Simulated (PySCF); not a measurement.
# Run report: SiH2OF2, excited-state calculation

- system: SiH2OF2, SMILES O[SiH](F)F
- method: TDA (SVWN5)/def2-TZVP, RKS (PySCF 2.14.0)

The geometry comes from this level: PBE0-D4/def2-TZVP.

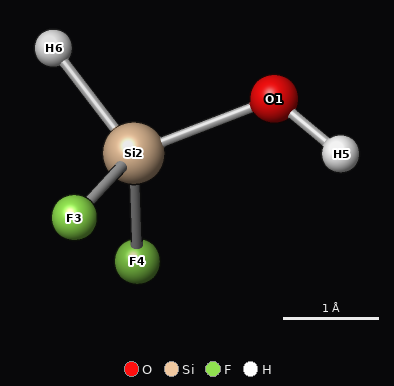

The structure (ball-and-stick view, seen at a tilt; atoms are numbered from 1 in the order of the input).

**The input (job.py)**
```python
from pyscf import gto, dft, tdscf

mol = gto.M(
    atom='geometry.xyz',
    basis='def2-tzvp',
    charge=0,
    max_memory=1860,
    verbose=4,
)

mf = dft.RKS(mol)
mf.xc = 'svwn'
mf.conv_tol = 1e-10
mf.grids.level = 4
mf.kernel()
if not mf.converged:
    mf = mf.newton().run(mf.mo_coeff, mf.mo_occ)

e_final = mf.e_tot
print('E = %.10f Eh' % e_final)

td = mf.TDA()
td.nstates = 3
td.kernel()
td.analyze()
roots = td.e * 27.211386
osc = td.oscillator_strength()
print('state   eV      nm      f')
for i, (w, f) in enumerate(zip(roots, osc), 1):
    print('%3d %9.4f %8.1f %9.5f' % (i, w, 1239.842 / w, f))
```

**File geometry.xyz**
```
6

O      0.027700     1.137900    -0.556400
Si     0.121400    -0.236200     0.285200
F      0.731800    -1.405100    -0.592400
F     -1.315500    -0.739700     0.722100
H     -0.477400     1.183000    -1.369500
H      0.954100    -0.003800     1.464900
```

Machine: 1 thread of Arm Neoverse V1, 24 GiB of memory available, shared host.

Launch command:
```bash
OMP_NUM_THREADS=1 python job.py
```

**Log**
```
PySCF version 2.14.0

[INPUT] num. atoms = 6
[INPUT] num. electrons = 42
[INPUT] charge = 0
[INPUT] spin (= nelec alpha-beta = 2S) = 0
[INPUT] symmetry False subgroup None
[INPUT] Mole.unit = angstrom
[INPUT] Symbol           X                Y                Z      unit          X                Y                Z       unit  Magmom
[INPUT]  1 O      0.027700000000   1.137900000000  -0.556400000000 AA    0.052345413650   2.150319357143  -1.051443615708 Bohr   0.0
[INPUT]  2 Si     0.121400000000  -0.236200000000   0.285200000000 AA    0.229412751522  -0.446353310622   0.538949890726 Bohr   0.0
[INPUT]  3 F      0.731800000000  -1.405100000000  -0.592400000000 AA    1.382901577957  -2.655254177626  -1.119473756192 Bohr   0.0
[INPUT]  4 F     -1.315500000000  -0.739700000000   0.722100000000 AA   -2.485934716865  -1.397830414341   1.364571234548 Bohr   0.0
[INPUT]  5 H     -0.477400000000   1.183000000000  -1.369500000000 AA   -0.902155251867   2.235546005360  -2.587979927592 Bohr   0.0
[INPUT]  6 H      0.954100000000  -0.003800000000   1.464900000000 AA    1.802987695448  -0.007180959273   2.768259799875 Bohr   0.0

nuclear repulsion = 188.413949737373
number of shells = 54
number of NR pGTOs = 217
number of NR cGTOs = 142
basis = def2-tzvp
ecp = {}

******** <class 'pyscf.dft.rks.RKS'> ********
method = RKS
initial guess = minao
damping factor = 0
level_shift factor = 0
DIIS = <class 'pyscf.scf.diis.CDIIS'>
diis_start_cycle = 1
diis_space = 8
diis_damp = 0
SCF conv_tol = 1e-10
SCF conv_tol_grad = None
SCF max_cycles = 50
direct_scf = True
direct_scf_tol = 1e-13
XC library pyscf.dft.libxc version 7.0.0
    S. Lehtola, C. Steigemann, M. J.T. Oliveira, and M. A.L. Marques.,  SoftwareX 7, 1–5 (2018)
XC functionals = svwn
    P. A. M. Dirac.,  Math. Proc. Cambridge Philos. Soc. 26, 376 (1930)
    F. Bloch.,  Z. Phys. 57, 545 (1929)
    S. H. Vosko, L. Wilk, and M. Nusair.,  Can. J. Phys. 58, 1200 (1980)
radial grids:
    Treutler-Ahlrichs [JCP 102, 346 (1995); DOI:10.1063/1.469408] (M4) radial grids

becke partition: Becke, JCP 88, 2547 (1988); DOI:10.1063/1.454033
pruning grids: <function nwchem_prune>
grids dens level: 4
symmetrized grids: False
atomic radii adjust function: <function treutler_atomic_radii_adjust>
small_rho_cutoff = 0
Set gradient conv threshold to 1e-05
Initial guess from minao.
tot grids = 146272
init E= -563.272024950745
  HOMO = -0.383125989184204  LUMO = -0.0373561447033693  gap/eV = 9.40888
cycle= 1 E= -562.799441422601  delta_E= 0.473  |g|= 1.06  |ddm|= 2.11
  HOMO = -0.155753748251229  LUMO = 0.0192285764475808  gap/eV = 4.76151
cycle= 2 E= -562.179260252258  delta_E= 0.62  |g|= 2.18  |ddm|= 1.48
  HOMO = -0.329117337177295  LUMO = -0.025270557953938  gap/eV = 8.26809
cycle= 3 E= -562.973068760014  delta_E= -0.794  |g|= 0.138  |ddm|= 1.07
  HOMO = -0.313886237864056  LUMO = -0.0153438816905415  gap/eV = 8.12375
cycle= 4 E= -562.974287655487  delta_E= -0.00122  |g|= 0.134  |ddm|= 0.127
  HOMO = -0.321130571487047  LUMO = -0.0169415070468997  gap/eV = 8.27741
cycle= 5 E= -562.976926590104  delta_E= -0.00264  |g|= 0.0189  |ddm|= 0.057
  HOMO = -0.32057609310194  LUMO = -0.0174204263105332  gap/eV = 8.24929
cycle= 6 E= -562.976992711965  delta_E= -6.61e-05  |g|= 0.004  |ddm|= 0.0147
  HOMO = -0.321148059565364  LUMO = -0.0176220072402123  gap/eV = 8.25936
cycle= 7 E= -562.976995644864  delta_E= -2.93e-06  |g|= 0.000827  |ddm|= 0.00297
  HOMO = -0.32120886746701  LUMO = -0.0176376881055901  gap/eV = 8.26059
cycle= 8 E= -562.976995762466  delta_E= -1.18e-07  |g|= 0.000136  |ddm|= 0.000664
  HOMO = -0.321219067524652  LUMO = -0.0176445197248766  gap/eV = 8.26068
cycle= 9 E= -562.976995766167  delta_E= -3.7e-09  |g|= 2.2e-05  |ddm|= 0.000115
  HOMO = -0.321217784904012  LUMO = -0.0176433986229547  gap/eV = 8.26068
cycle= 10 E= -562.976995766238  delta_E= -7.06e-11  |g|= 1.03e-05  |ddm|= 1.55e-05
  HOMO = -0.321217733873065  LUMO = -0.0176433444864187  gap/eV = 8.26068
cycle= 11 E= -562.976995766249  delta_E= -1.15e-11  |g|= 6.48e-06  |ddm|= 6.02e-06
  HOMO = -0.321217929585728  LUMO = -0.0176435198194317  gap/eV = 8.26068
```

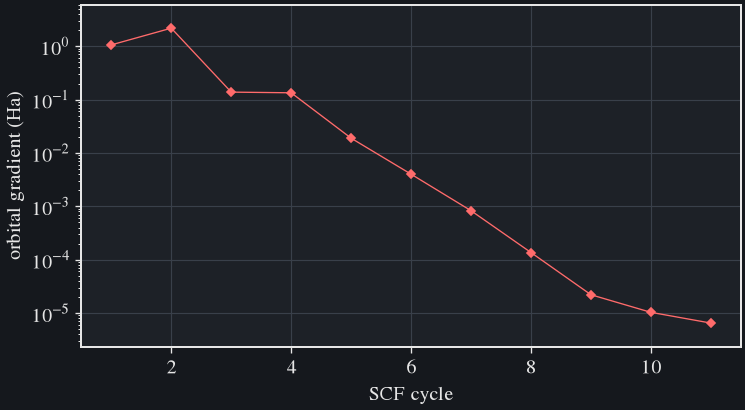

Convergence of the self-consistent field: orbital gradient against the SCF cycle. The residual comes down, with one marked jump up, by a factor of about 2, at step 2.

```
Extra cycle  E= -562.976995766225  delta_E= 2.41e-11  |g|= 1.39e-05  |ddm|= 8.04e-06
converged SCF energy = -562.976995766225
E = -562.9769957662 Eh

******** <class 'pyscf.tdscf.rks.TDA'> for <class 'pyscf.dft.rks.RKS'> ********
nstates = 3 singlet
deg_eia_thresh = 1.000e-03
wfnsym = None
conv_tol = 1e-05
eigh lindep = 1e-12
eigh level_shift = 0
eigh max_cycle = 100

Excitation energies (eV)
[8.51440841 9.01169792 9.15967682]

** Singlet excitation energies and oscillator strengths **
      21 -> 22       -0.70243
      20 -> 22        0.68182
      21 -> 23        0.15542
      21 -> 24       -0.70357

** Transition electric dipole moments (AU) **
state          X           Y           Z        Dip. S.      Osc.
  1        -0.2996      0.0971      0.1901      0.1353      0.0282
  2        -0.2234      0.2665     -0.4839      0.3551      0.0784
  3        -0.0365      0.0124      0.0255      0.0021      0.0005

** Transition velocity dipole moments (imaginary part, AU) **
state          X           Y           Z        Dip. S.      Osc.
  1        -0.0973      0.0315      0.0619      0.0143      0.0305
  2        -0.0540      0.0697     -0.1197      0.0221      0.0445
  3        -0.0215      0.0071      0.0142      0.0007      0.0014

** Transition magnetic dipole moments (imaginary part, AU) **
state          X           Y           Z
  1        -0.3796     -0.3443     -0.4208
  2         0.2686     -0.0857     -0.1713
  3         0.0039     -0.0398      0.0270
state   eV      nm      f
  1    8.5144    145.6   0.02822
  2    9.0117    137.6   0.07839
  3    9.1597    135.4   0.00048
```

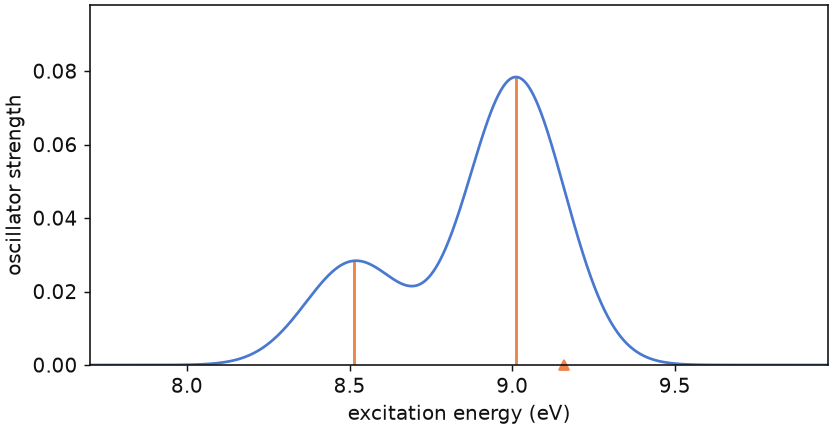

Computed excitations as sticks (degenerate states added up, dark ones marked on the axis), with a Gaussian envelope of 0.35 eV full width at half maximum, scaled to the tallest. Of the 3 states the lowest lies at 8.51 eV (f = 0.028); the strongest line is at 9.01 eV, or 138 nm (f = 0.078).

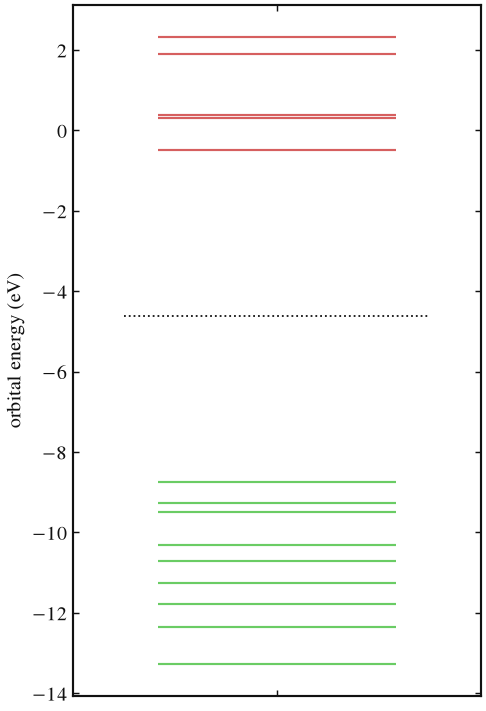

Orbital energies near the frontier; the dotted line parts filled from empty levels, and levels within 0.02 eV of each other stand side by side. Highest filled −8.74 eV, lowest empty −0.48 eV, 8.26 eV apart.

**Summary**

| quantity | value |
| --- | --- |
| outcome | converged |
| total energy | −562.976996 hartree |
| basis functions | 142 |
| HOMO | −8.74 eV |
| LUMO | −0.48 eV |
| dipole moment | 1.22 D |
| lowest excitation | 8.51 eV |
| wall time | 2.7 min |
| peak memory | 0.69 GiB |
